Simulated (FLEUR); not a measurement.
Hf

```xyz
2
Lattice="3.6100 0.0000 0.0000 0.0000 3.6100 0.0000 0.0000 0.0000 3.6100" Properties=species:S:1:pos:R:3 pbc="T T T"
Hf    0.0000    0.0000    0.0000
Hf    1.8050    1.8050    1.8050
```

Space group Im-3m.

Method: Kohn-Sham DFT of a periodic cell, revPBE, spin-orbit coupling, all-electron in FLEUR MaX-R8.1 (patched build s14).

Question: What will maps of the electron density show?

Answer: Hf–Hf (3.13 Å): ρ at the midpoint is about 0.18 e/Å³.

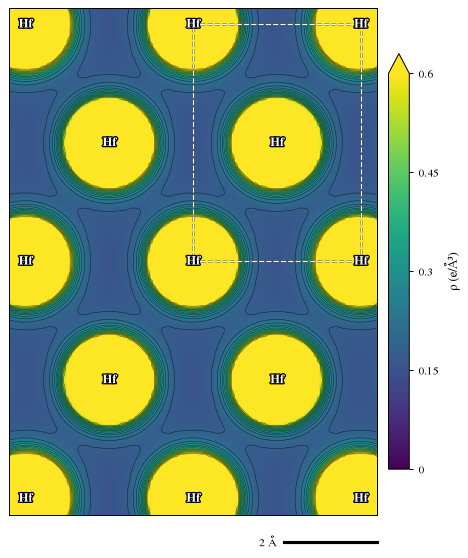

Computed electron density on the (101) plane of the conventional cell. 

The calculation treats all electrons.

Run time: the revPBE band structure with spin-orbit coupling behind this took 3.4 min (wall time) on one thread of AMD EPYC 7B13 (Zen 3). The host was shared, so the time is rough.
